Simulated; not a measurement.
**How the geometry moves the gap of GeSe (Pnma)**

How far does the choice of cell move the gap? The case is GeSe (Pnma).

Calculated with an electronic-structure code; PBE, HSE06 and G0W0, plane waves, PAW.

The database entry behind the starting cell differs from later determinations by our own check (about 0.3 % short), so it need not match the best structure at ambient conditions.

**1. The structure**

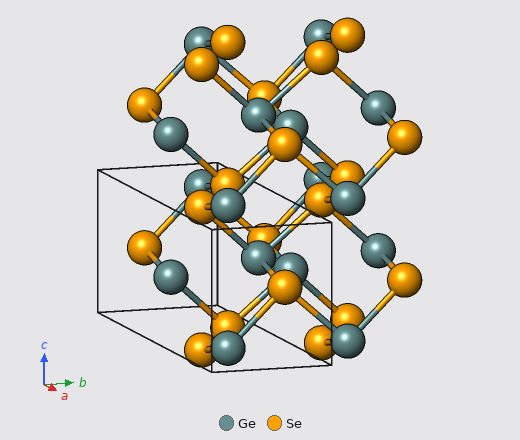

The starting structure, seen slightly off an axis (germanium teal, selenium orange). 1×2×2 cells are drawn. Some periodic images of atoms are drawn too.

The cell and positions come from the Crystallography Open Database and are kept as given unless a step says otherwise. The default PAW set here is soft_2. Its files were made with PBE.

**2. PBE bands at the given cell**

The cheap functional maps the bands first; the places of the edges decide which points the dearer methods must see.

This step: DFT, PBE, plane waves, PAW.

Input file input.yaml:

```yaml
crystal:
  lattice:
    - [10.79, 0.0, 0.0]
    - [0.0, 3.82, 0.0]
    - [0.0, 0.0, 4.38]
  atoms:
    - { symbol: Ge, position: [0.121, 0.75, 0.894] }
    - { symbol: Ge, position: [0.621, 0.75, 0.606] }
    - { symbol: Ge, position: [0.379, 0.25, 0.394] }
    - { symbol: Ge, position: [0.879, 0.25, 0.106] }
    - { symbol: Se, position: [0.852, 0.75, 0.497] }
    - { symbol: Se, position: [0.352, 0.75, 0.003] }
    - { symbol: Se, position: [0.648, 0.25, 0.997] }
    - { symbol: Se, position: [0.148, 0.25, 0.503] }
kpoints:
  mp_grid: { grid: [2, 6, 6] }
  band_path:
    path:
      - [[0.0, 0.0, 0.0], [0.5, 0.0, 0.0], [0.5, 0.5, 0.0], [0.0, 0.5, 0.0], [0.0, 0.0, 0.0], [0.0, 0.0, 0.5], [0.5, 0.0, 0.5], [0.5, 0.5, 0.5], [0.0, 0.5, 0.5], [0.0, 0.0, 0.5]]
      - [[0.5, 0.0, 0.0], [0.5, 0.0, 0.5]]
      - [[0.0, 0.5, 0.0], [0.0, 0.5, 0.5]]
      - [[0.5, 0.5, 0.0], [0.5, 0.5, 0.5]]
    npoints: 10
hamiltonian:
  xc: pbe
scf:
  occupations: { method: fermi_dirac, width: 0.02 }
  n_extra_bands: 6
output:
  eigenvalues: true
  write_density: true
  write_potential: true
  elf: true
  volumetric_format: npy
```

On the command line:

```
> dft run input.yaml --threads 3 --pin off --max-ram 92160MiB --backend cuda --events-out ev --progress --plain --runs-dir out --devices 1 --max-vram 13GiB
```

Numbers of over 12 decimals in the logs are rounded to 6 here.

What it wrote:

```text
scf.n_extra_bands = 6 over 60 filled bands (N_el = 120.0): the run solves 66 bands
GPUs: using 1 of 1 available (devices: 1).
Engine: dft, x86_64-unknown-linux-gnu
Pseudopotentials: kind: paw
Pseudopotential: Ge, paw, valence charge 14, recommended cutoff 420 eV (normal), Ge.paw
Pseudopotential: Se, paw, valence charge 16, recommended cutoff 420 eV (normal), Se.paw
Functional definition: PBE
  parameter kappa = 0.804
  parameter beta = 0.066725
  exchange = pbe_x(kappa = kappa, mu = beta*pi^2/3)
  correlation = pbe_c(beta = beta)
device memory: the entry about to start is reckoned to put 4.2 GiB on a device that reports 71.8 GiB free (of which the cap on the GPU budget leaves the run 13.0 GiB)
GPU FFT provider: cuFFT
GPU libraries: cuBLAS 13.8.2, cuFFT 12.4.0, cuSOLVER 12.3.4
Crystal: 8 atoms, lattice volume = 180.534 Å³
Basis set: ecut = 420 eV, 3547 PW (Γ)
Bands: 66, of which v1, the nominal top of the filled ones, is band 60 counted from 1 (59 counted from 0)
Symmetry: 8 space group operations
Space group: Pnma (ITA 62), of the structure as read, at distance tolerance 5.7e-5 Å
k-points: 32 of 72
Non-local potential: Ge, projectors of the file, l = 0: 2, l = 1: 2, l = 2: 3, l = 3: 1
Non-local potential: Se, projectors of the file, l = 0: 2, l = 1: 2, l = 2: 3, l = 3: 1
PAW form: soft (Blöchl's): semilocal exchange-correlation on the pseudo side does not see the compensation charge
PAW one-centre angular grid: Ge, 590 points (default); XC on 64 Gauss nodes
PAW one-centre angular grid: Se, 590 points (default); XC on 64 Gauss nodes
Initial density: superposition of atomic densities (neutral atoms: chi_scale 0, normalization atom), corrected by the library's trained network
Initial wavefunctions: pseudopotential atomic-orbital guess
GPU buffer pool allocated for 60750 grid points (all kernels)
GPU transforms: local potential and band sums: pruned to the plane-wave sphere, on 75×25×30
Functional: x = pbe(κ = 0.804, μ = 0.219515), c = pbe(β = 0.066725)
SCF iter   1: F=—  HF=-39057.913033 eV  |F-HF|=—  |Δ(HF+E_count)|=         —  Δρ=1.33e-3  dr2=3.76e-3  ethr=1.77e-3  ⟨swp⟩=6.1  Hψ=7519  notcnv=0
preconditioner: auto → Resta (q_TF=auto, 2.549 Å⁻¹)  ε∞=3.0  [insulator: Δε(μ)=0.636 eV  Ē_g=17.654 eV  σ=0.020 eV  W_gap=1.00  n_scr=56 (ndim 8)  ℏωp=24.7 eV  f_vac=0.000  D(μ)=0.00/eV (n_scr^D=0)  ε∞_Penn≈3.0]
SCF iter   2: F=—  HF=-39057.911736 eV  |F-HF|=—  |Δ(HF+E_count)|=   1.30e-3  Δρ=7.10e-4  dr2=8.69e-4  ethr=3.13e-6  ⟨swp⟩=2.0  Hψ=4564  notcnv=0  defer=39
SCF iter   3: F=—  HF=-39057.912285 eV  |F-HF|=—  |Δ(HF+E_count)|=   5.49e-4  Δρ=2.05e-4  dr2=7.34e-5  ethr=7.24e-7  ⟨swp⟩=2.0  Hψ=3981  notcnv=0  defer=41
SCF iter   4: F=—  HF=-39057.912394 eV  |F-HF|=—  |Δ(HF+E_count)|=   1.09e-4  Δρ=8.59e-5  dr2=1.27e-5  ethr=6.12e-8  ⟨swp⟩=2.0  Hψ=3975  notcnv=0  defer=41
SCF iter   5: F=—  HF=-39057.912404 eV  |F-HF|=—  |Δ(HF+E_count)|=   9.81e-6  Δρ=2.11e-5  dr2=8.93e-7  ethr=1.06e-8  ⟨swp⟩=2.0  Hψ=2735  notcnv=0  defer=41
SCF iter   6: F=—  HF=-39057.912405 eV  |F-HF|=—  |Δ(HF+E_count)|=   6.54e-7  Δρ=9.24e-6  dr2=1.18e-7  ethr=7.45e-10  ⟨swp⟩=2.0  Hψ=3933  notcnv=0  defer=41
SCF iter   7: F=-39057.912405 eV  HF=-39057.912405 eV  |F-HF|=1.07e-8  |Δ(HF+E_count)|=   9.19e-8  Δρ=3.28e-6  dr2=1.35e-8  ethr=8.33e-11  ⟨swp⟩=6.2  Hψ=5883  notcnv=0
SCF 1 converged in 7 iterations: F = -39057.912405 eV  dr2 = 1.35e-8
[...]
device memory: the entry about to start is reckoned to put 3.6 GiB on a device that reports 69.0 GiB free (of which the cap on the GPU budget leaves the run 13.0 GiB)
NSCF: frozen V_eff on 124 k-points
SCF converged after 7 iterations
Free energy (F): -39057.912405 eV
Harris-Foulkes:  -39057.912405 eV  (|F-HF|=1.07e-8)
Internal energy: -39057.912405 eV  (E = F + TS)
E sigma→0 (E₀):  -39057.912405 eV
Fermi energy:    9.219342 eV
--- Per-component energies (eV) ---
  E_band       = -2050.704404
  E_kinetic    = 914.136867
  E_local      = -18633.641081  (includes V_loc(G=0)·N_el)
  E_nonlocal   = -725.160863
  E_hartree    = 8692.676014
  E_xc         = -719.385561
  E_vxc        = -650.638902  (∫ρ·V_xc dr)
  E_paw        = -15705.626280  (= ΣΔE_a)
  E_vpaw       = -340.756987  (= ΣTr[D̂ρ^β])
  E_aug_tail   = -0.001201  (compensation charges beyond the density's cutoff)
  E_ewald      = -12880.910302
  E_smearing   = -0.000000  (= −TS)
  E_closure    = -0.000000  (closes the sum)
  Σ components = -39057.912405   (vs F -39057.912405, Δ=0.00e0)
--- Band table (eV; the first three rows and the last of 32) ---
  k-point 0: bands = [... 56 lower, 7.5562, 7.7846, 8.0652, 8.7974, 9.5305, 11.5433, 11.6339, 11.6556, ... 2 higher]
  k-point 1: bands = [... 56 lower, 7.5495, 7.5908, 8.2485, 8.7089, 9.6775, 10.9821, 11.5239, 11.6550, ... 2 higher]
  k-point 2: bands = [... 56 lower, 7.4027, 8.3459, 8.3940, 8.8943, 9.9987, 10.3011, 10.4964, 10.9717, ... 2 higher]
  k-point 31: bands = [... 56 lower, 7.3891, 7.3891, 7.3891, 7.3891, 11.4494, 11.4494, 11.4494, 11.4494, ... 2 higher]
```

It took 14 s on 1 × NVIDIA H100 80GB HBM3 (shared by 6 runs) with 3 threads of AMD EPYC 7R13 (Zen 3), shared host; peak memory 1.1 GiB.

The column dr2 measures how far the density is from self-consistency, as an energy; F and HF (Harris–Foulkes) agree once it is small.

Numbers from this step:

* filled bands: 60
* gap: 0.6361 eV
* valence top at: k = (0.000, 0.000, 0.333)
* conduction bottom at: Γ
* least direct gap: 0.7331 eV

The gap is indirect, with the least direct gap 0.10 eV higher.

**3. The relaxed cell**

Cell and ions were relaxed with PBE-D3(BJ); that run is not shown. It left this cell:

Symmetry: Pnma, No. 62, orthorhombic system. Conventional cell: a = 11.012 Å, b = 3.882 Å, c = 4.415 Å, α = 90.00°, β = 90.00°, γ = 90.00°. Nearest to Ge lie 3 Se at 2.58 to 2.60 Å. Nearest to Se lie 3 Ge at 2.58 to 2.60 Å. Farther neighbours and most contacts between anions are not listed.

**4. PBE at the relaxed cell**

The cell differs from the one that the last finished run ended in (a 10.790 → 11.012 Å, b 3.820 → 3.882 Å, c 4.380 → 4.415 Å).

input.yaml, the sections that differ from step 2:

```yaml
crystal:
  lattice:
    - [11.0119201512, 0.0, 0.0]
    - [0.0, 3.8819806863, 0.0]
    - [0.0, 0.0, 4.4150312013]
  atoms:
    - { symbol: Ge, position: [0.1246934845, 0.75, 0.8880451404] }
    - { symbol: Ge, position: [0.6246934845, 0.75, 0.6119548596] }
    - { symbol: Ge, position: [0.3753065155, 0.25, 0.3880451404] }
    - { symbol: Ge, position: [0.8753065155, 0.25, 0.1119548596] }
    - { symbol: Se, position: [0.8547111407, 0.75, 0.5014343411] }
    - { symbol: Se, position: [0.3547111407, 0.75, -0.0014343411] }
    - { symbol: Se, position: [0.6452888593, 0.25, 1.0014343411] }
    - { symbol: Se, position: [0.1452888593, 0.25, 0.4985656589] }
output:
  eigenvalues: true
# kpoints, hamiltonian, scf: as in step 2
```

What it wrote:

```text
[...]
GPUs: using 1 of 1 available (devices: 1).
[...]
GPU FFT provider: cuFFT
GPU libraries: cuBLAS 13.8.2, cuFFT 12.4.0, cuSOLVER 12.3.4
Crystal: 8 atoms, lattice volume = 188.734 Å³
Basis set: ecut = 420 eV, 3715 PW (Γ)
Bands: 66, of which v1, the nominal top of the filled ones, is band 60 counted from 1 (59 counted from 0)
[... 1 set-up line as in the run before ...]
[...]
k-points: 32 of 72
[...]
--- Band table (eV; the first three rows and the last of 32) ---
  k-point 0: bands = [... 56 lower, 6.8578, 7.1467, 7.4521, 8.0656, 8.9840, 10.9529, 10.9631, 10.9751, ... 2 higher]
  k-point 1: bands = [... 56 lower, 6.8630, 7.0698, 7.5829, 7.9797, 9.0458, 10.3350, 10.8702, 10.9689, ... 2 higher]
  k-point 2: bands = [... 56 lower, 6.8320, 7.6141, 7.7219, 8.2742, 9.3182, 9.5873, 9.8443, 10.4337, ... 2 higher]
  k-point 31: bands = [... 56 lower, 6.7758, 6.7758, 6.7758, 6.7758, 10.8653, 10.8653, 10.8653, 10.8653, ... 2 higher]
[key lines of the parts left out:]
SCF converged after 7 iterations
Free energy (F): -39058.023003 eV
Fermi energy:    8.635166 eV
```

Wall time 16 s (1 × NVIDIA H100 80GB HBM3 (shared by 6 runs) with 3 threads); peak memory 0.98 GiB.

Numbers from this step:

- gap: 0.6991 eV
- valence top at: k = (0.000, 0.000, 0.350)
- conduction bottom at: k = (0.000, 0.000, 0.050)
- least direct gap: 0.9181 eV

The gap is indirect, with the least direct gap 0.22 eV higher.

**5. HSE06 at the relaxed cell**

The screened hybrid is the usual rung above semilocal functionals: a quarter of exact exchange, cut off beyond a few ångström.

This step: DFT, HSE06, plane waves, PAW.

input.yaml, the sections that differ from step 4:

```yaml
kpoints:
  mp_grid: { grid: [2, 4, 4] }
  band_path:
    path:
      - [0.0, 0.0, 0.0]
      - [0.5, 0.0, 0.0]
      - [0.5, 0.5, 0.0]
      - [0.0, 0.5, 0.0]
      - [0.0, 0.0, 0.5]
      - [0.5, 0.0, 0.5]
      - [0.5, 0.5, 0.5]
      - [0.0, 0.5, 0.5]
      - [0.0, 0.0, 0.3333333333]
      - [0.0, 0.0, 0.35]
      - [0.0, 0.0, 0.05]
    npoints: 1
hamiltonian:
  xc: hse06
scf:
  occupations: { method: fixed }
  n_extra_bands: 6
# crystal, output: as in step 4
```

What it wrote:

```text
[...]
GPUs: using 1 of 1 available (devices: 1).
[...]
davidson cushion auto → on  (no smearing: the cushion is to keep the highest requested band from converging to the state above it; pin scf.eigensolver.cushion to override)
[...]
GPU FFT provider: cuFFT
GPU libraries: cuBLAS 13.8.2, cuFFT 12.4.0, cuSOLVER 12.3.4
Crystal: 8 atoms, lattice volume = 188.734 Å³
Basis set: ecut = 420 eV, 3715 PW (Γ)
[...]
Fermi energy:    7.697817 eV
[...]
--- Band table (eV; the first three rows and the last of 18) ---
  k-point 0: bands = [... 56 lower, 6.3222, 6.6729, 7.0009, 7.6978, 9.1499, 11.2243, 11.2416, 11.3328, ... 2 higher]
  k-point 1: bands = [... 56 lower, 6.3023, 6.8331, 7.4316, 7.6593, 9.4613, 10.0104, 10.5961, 11.0757, ... 2 higher]
  k-point 2: bands = [... 56 lower, 7.0488, 7.0488, 7.5882, 7.5882, 9.7008, 9.7008, 10.4398, 10.4398, ... 2 higher]
  k-point 17: bands = [... 56 lower, 6.2380, 6.2380, 6.2380, 6.2380, 11.1585, 11.1585, 11.1585, 11.1585, ... 2 higher]
[key lines of the parts left out:]
Free energy (F): -39067.003070 eV
```

Wall time 46 s (1 × NVIDIA H100 80GB HBM3 (shared by 6 runs) with 3 threads); peak memory 1.6 GiB; 89 s of CPU time.

This step gave:

```
gap                  : 1.195 eV
valence top at       : v'
conduction bottom at : Γ
least direct gap     : 1.452 eV
```

The gap stands +0.50 eV against PBE.

**6. G0W0 at the relaxed cell**

G0W0 replaces the xc potential by the self-energy, built once from these orbitals. Only a window of levels is corrected, while the sums run over the empty bands that the input names.

This step: G0W0 on PBE, plane waves, PAW.

Edit input.yaml of step 5 so:

```diff
@@ -16,22 +16,11 @@
   mp_grid: { grid: [2, 4, 4] }
-  band_path:
-    path:
-      - [0.0, 0.0, 0.0]
-      - [0.5, 0.0, 0.0]
-      - [0.5, 0.5, 0.0]
-      - [0.0, 0.5, 0.0]
-      - [0.0, 0.0, 0.5]
-      - [0.5, 0.0, 0.5]
-      - [0.5, 0.5, 0.5]
-      - [0.0, 0.5, 0.5]
-      - [0.0, 0.0, 0.3333333333]
-      - [0.0, 0.0, 0.35]
-      - [0.0, 0.0, 0.05]
-    npoints: 1
 hamiltonian:
-  xc: hse06
+  xc: pbe
 scf:
   occupations: { method: fixed }
-  n_extra_bands: 6
-output:
-  eigenvalues: true
+gw:
+  n_empty_bands: 521
+  ecut_chi: 114
+  qp_bands: [v2, c2]
+  qp_kpoints: band_edges
+  screening: { model: contour_deformation }
```

What it wrote:

```text
GPUs: using 1 of 1 available (devices: 1).
[...]
GPU FFT provider: cuFFT
GPU libraries: cuBLAS 13.8.2, cuFFT 12.4.0, cuSOLVER 12.3.4
Crystal: 8 atoms, lattice volume = 188.734 Å³
Basis set: ecut = 420 eV, 3715 PW (Γ)
Bands: 72, of which v1, the nominal top of the filled ones, is band 60 counted from 1 (59 counted from 0)
[... 1 set-up line as in the run before ...]
[...]
k-points: 18 of 32
[...]
1    62      9.7756    -9.2466    -3.6015   -12.8891  0.7665     9.8165     9.8165  root
[...]
15    59      6.7930   -15.3590     1.3072   -13.6077  0.7397     6.3444     6.3490  root
    15    60      6.7930   -15.3590     1.3072   -13.6077  0.7397     6.3444     6.3490  root
    15    61      9.7568    -9.2071    -3.5957   -12.8338  0.7651     9.7878     9.7878  root
    15    62      9.7568    -9.2071    -3.5957   -12.8338  0.7651     9.7878     9.7878  root
[key lines of the parts left out:]
SCF converged after 6 iterations
Free energy (F): -39058.074040 eV
Fermi energy:    8.061514 eV
```

Run time: 48 s. Hardware: 1 × NVIDIA H100 80GB HBM3 (shared by 6 runs) with 3 threads; peak memory 2.7 GiB.

Numbers from this step:

```yaml
bands_summed: 581
rpa_eps_infinity_on_this_mesh_eigenvalues: 12.51, 13.26, 18.96
plane_waves_in_the_screening_matrix: 515
g0w0_gap_on_the_mesh: 1.299 eV
k_of_the_valence_top: 0, 0, 0
k_of_the_conduction_bottom: 0, 0, 0
starting_gap_on_the_mesh: 0.9203 eV
least_direct_g0w0_gap_on_the_computed_points: 1.299 eV
```

The gap on the mesh goes from 0.92 eV to 1.30 eV, a correction of +0.38 eV. Between the two edge states, bare exchange in place of the xc potential would open the gap by 4.94 eV, and correlation takes back 4.56 eV. The start differs from the 0.70 eV found before because this mesh misses an edge.

**7. G0W0 at the given cell**

Input file input.yaml:

```yaml
crystal:
  lattice:
    - [10.79, 0.0, 0.0]
    - [0.0, 3.82, 0.0]
    - [0.0, 0.0, 4.38]
  atoms:
    - { symbol: Ge, position: [0.121, 0.75, 0.894] }
    - { symbol: Ge, position: [0.621, 0.75, 0.606] }
    - { symbol: Ge, position: [0.379, 0.25, 0.394] }
    - { symbol: Ge, position: [0.879, 0.25, 0.106] }
    - { symbol: Se, position: [0.852, 0.75, 0.497] }
    - { symbol: Se, position: [0.352, 0.75, 0.003] }
    - { symbol: Se, position: [0.648, 0.25, 0.997] }
    - { symbol: Se, position: [0.148, 0.25, 0.503] }
kpoints:
  mp_grid: { grid: [2, 4, 4] }
hamiltonian:
  xc: pbe
scf:
  occupations: { method: fixed }
gw:
  n_empty_bands: 498
  ecut_chi: 114
  qp_bands: [v2, c2]
  qp_kpoints: band_edges
  screening: { model: contour_deformation }
```

What it wrote:

```text
GPUs: using 1 of 1 available (devices: 1).
[...]
GPU FFT provider: cuFFT
GPU libraries: cuBLAS 13.8.2, cuFFT 12.4.0, cuSOLVER 12.3.4
Crystal: 8 atoms, lattice volume = 180.534 Å³
Basis set: ecut = 420 eV, 3547 PW (Γ)
Bands: 72, of which v1, the nominal top of the filled ones, is band 60 counted from 1 (59 counted from 0)
[... 1 set-up line as in the run before ...]
[...]
k-points: 18 of 32
[...]
1    62     10.4118    -9.4416    -3.6533   -13.1510  0.7701    10.4679    10.4679  root
[...]
15    59      7.2763   -15.5597     1.3645   -13.7629  0.7418     6.8394     6.8440  root
    15    60      7.2763   -15.5597     1.3645   -13.7629  0.7418     6.8394     6.8440  root
    15    61     10.3731    -9.3487    -3.6209   -12.9991  0.7678    10.4026    10.4026  root
    15    62     10.3731    -9.3487    -3.6209   -12.9991  0.7678    10.4026    10.4026  root
[key lines of the parts left out:]
SCF converged after 6 iterations
Free energy (F): -39057.959961 eV
Fermi energy:    8.793721 eV
```

Run time: 36 s. Hardware: 1 × NVIDIA H100 80GB HBM3 (shared by 6 runs) with 3 threads; peak memory 2.5 GiB.

Numbers from this step:

```yaml
bands_summed: 558
rpa_eps_infinity_on_this_mesh_eigenvalues: 13.16, 14.10, 21.59
plane_waves_in_the_screening_matrix: 507
g0w0_gap_on_the_mesh: 1.098 eV
k_of_the_valence_top: 0, 0, 0
k_of_the_conduction_bottom: 0, 0, 0
starting_gap_on_the_mesh: 0.7349 eV
least_direct_g0w0_gap_on_the_computed_points: 1.098 eV
```

The gap on the mesh goes from 0.73 eV to 1.10 eV, a correction of +0.36 eV. Between the two edge states, bare exchange in place of the xc potential would open the gap by 4.85 eV, and correlation takes back 4.48 eV. The start differs from the 0.64 eV found before because this mesh misses an edge.

**8. Together**

G0W0 rows are gaps on the mesh, lowered by the amount that the mesh misses the start's edges, a rough step that assumes the same correction there.

| level | given cell (eV) | relaxed cell (eV) | change (eV) |
| --- | --- | --- | --- |
| PBE | 0.64 | 0.70 | +0.06 |
| HSE06 | - | 1.20 | - |
| G0W0@PBE | 1.00 | 1.08 | +0.08 |

**9. What came out**

- volume change: +4.5 %
- PBE, given cell: 0.64 eV
- PBE, relaxed cell: 0.70 eV
- HSE06, relaxed cell: 1.20 eV
- G0W0@PBE, relaxed cell: 1.08 eV
- G0W0@PBE, given cell: 1.00 eV
- known limits: not at the basis limit; no spin-orbit coupling; coarse k mesh

**Reading.** Relaxation changes the volume by +4.5 % and the gap by +0.06 eV (PBE) and +0.08 eV (G0W0@PBE). Bands and cutoff are finite, so the gap is not at the basis limit. The miss can reach some tenths of an eV and take either sign; the mesh is an error of its own. The 2×4×4 mesh is coarse for this cell (its supercell is 15 Å along the shortest edge). The RPA ε∞ on it, from the PBE start, is 13.16, 14.10 and 21.59; such meshes misread the long-range screening, most where the gap is narrow. The many-body steps are scalar-relativistic: spin-orbit coupling is not in them.

[Paths, hosts, dates, memory and timing lines, banners, echoed tables and standing remarks are left out of the program output.]

[Logs are printed without paths, hosts, clocks, repeated set-up lines and the standing remarks that a program may print on its own settings, such as how far it seeks lower states.]

[Runs of the session that timed out or met a known fault of the program may be left out.]

[Cells called generated may have been cut or substituted from an entry of the Crystallography Open Database or the Materials Project.]

[Hosts, paths, dates, database ids (printed as entryN), source tags and the programs' standing remarks are cut or masked in the printed files.]
